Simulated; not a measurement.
**Ionising indium step by step, In²⁺ to In⁹⁺**

Aim: the successive ionisation energies of indium, each ion in the ground configuration that NIST lists, set against the tabulated values. Each value is a difference of total energies (Δ-SCF).

Program: a radial shooting solver on a logarithmic mesh, Libxc functionals. Level of theory: Dirac Kohn-Sham, PBE, spin-unpolarised, spherical densities, finite nucleus; open shells are shared between the two j in proportion to 2j + 1. These are calculated values, not measurements, unless marked.

## Step 1: The atom as given

| Quantity | Value |
| --- | --- |
| element | indium (Z = 49) |
| charges | 2 to 9 |
| first configuration | [Kr] 4d10 5s1 |
| last configuration | [Kr] 4d4 |

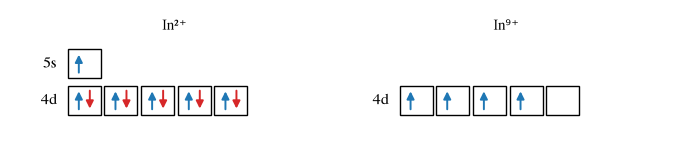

Outer shells as boxes.

## Step 2: In²⁺, [Kr] 4d10 5s1

Input:

```text
Z 49
configuration [Kr] 4d10 5s1
relativity Dirac
functional pbe,pbe
spin unpolarised
j_filling average
nucleus finite rms 4.6156 fm
c 137.035999084
```

## Step 3: In³⁺, [Kr] 4d10

Settings, as their differences from step 2:

```diff
@@ -1,3 +1,3 @@
 Z 49
-configuration [Kr] 4d10 5s1
+configuration [Kr] 4d10
 relativity Dirac
```

## Step 4: In⁴⁺, [Kr] 4d9

Settings, as their differences from step 3:

```diff
@@ -1,3 +1,3 @@
 Z 49
-configuration [Kr] 4d10
+configuration [Kr] 4d9 5s0 5p0
 relativity Dirac
```

## Step 5: In⁵⁺, [Kr] 4d8

Settings, as their differences from step 4:

```diff
@@ -1,3 +1,3 @@
 Z 49
-configuration [Kr] 4d9 5s0 5p0
+configuration [Kr] 4d8
 relativity Dirac
```

## Step 6: In⁶⁺, [Kr] 4d7

Settings, as their differences from step 5:

```diff
@@ -1,3 +1,3 @@
 Z 49
-configuration [Kr] 4d8
+configuration [Kr] 4d7
 relativity Dirac
```

## Step 7: In⁷⁺, [Kr] 4d6

Settings, as their differences from step 6:

```diff
@@ -1,3 +1,3 @@
 Z 49
-configuration [Kr] 4d7
+configuration [Kr] 4d6
 relativity Dirac
```

## Step 8: In⁸⁺, [Kr] 4d5

Settings, as their differences from step 7:

```diff
@@ -1,3 +1,3 @@
 Z 49
-configuration [Kr] 4d6
+configuration [Kr] 4d5
 relativity Dirac
```

## Step 9: In⁹⁺, [Kr] 4d4

Settings, as their differences from step 8:

```diff
@@ -1,3 +1,3 @@
 Z 49
-configuration [Kr] 4d5
+configuration [Kr] 4d4 5s0 5p0
 relativity Dirac
```

**Question.** What will these runs give? Wanted: for each run, species; configuration; Δ-SCF; −ε(HOMO); NIST; error.

The runs gave:

| species | configuration | Δ-SCF (eV) | −ε(HOMO) (eV) | NIST (eV) | error (%) |
| --- | --- | --- | --- | --- | --- |
| In²⁺ | [Kr] 4d10 5s1 | 28.319 | 23.667 | 28.044 (exp.) | +1.0 |
| In³⁺ | [Kr] 4d10 | 56.384 | 47.522 | 55.45 (exp.) | +1.7 |
| In⁴⁺ | [Kr] 4d9 | 74.189 | 64.715 | 69 (semi-emp.) | +7.1 |
| In⁵⁺ | [Kr] 4d8 | 93.081 | 83.058 | 90 (theory) | +3.4 |
| In⁶⁺ | [Kr] 4d7 | 112.96 | 102.43 | 109 (theory) | +3.6 |
| In⁷⁺ | [Kr] 4d6 | 133.74 | 122.75 | 130 (theory) | +2.8 |
| In⁸⁺ | [Kr] 4d5 | 155.38 | 143.94 | 156 (theory) | -0.4 |

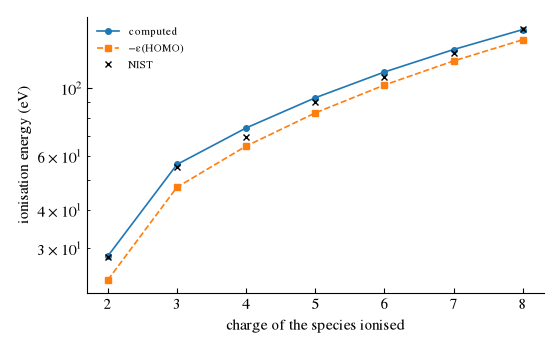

Ionisation energy against charge, on a logarithmic scale.

In words: Reference values: NIST Atomic Spectra Database (exp. measured, semi-emp. semi-empirical, theory a theoretical value adopted there). The steepest step, after dividing by the final charge, comes at In³⁺ in [Kr] 4d10, where the value goes from 28.319 to 56.384 eV. There the highest level belongs to another shell. The Δ-SCF values miss the measured or semi-empirical entries by +3.2 % in the signed mean; the largest miss is +7.1 % (In⁴⁺). Minus the highest eigenvalue gives 84 to 93 % of the Δ-SCF value along the ladder. Spin polarisation and multiplet splitting are left out, so open shells lie too high by an amount that depends on their filling. Sharing an open shell by 2j + 1 raises it above the true ground level by a part of the spin-orbit splitting, which enters the differences from NIST.

**Sources of the measured values.**

NIST Atomic Spectra Database reports: ionisation energy of In²⁺ 28.0441 eV; ionisation energy of In³⁺ 55.45 ± 0.04 eV.

Time and hardware: 8 timed runs behind this needed 0.14 to 5.3 s of wall time each (median 0.14 s), on one thread (processor not recorded).
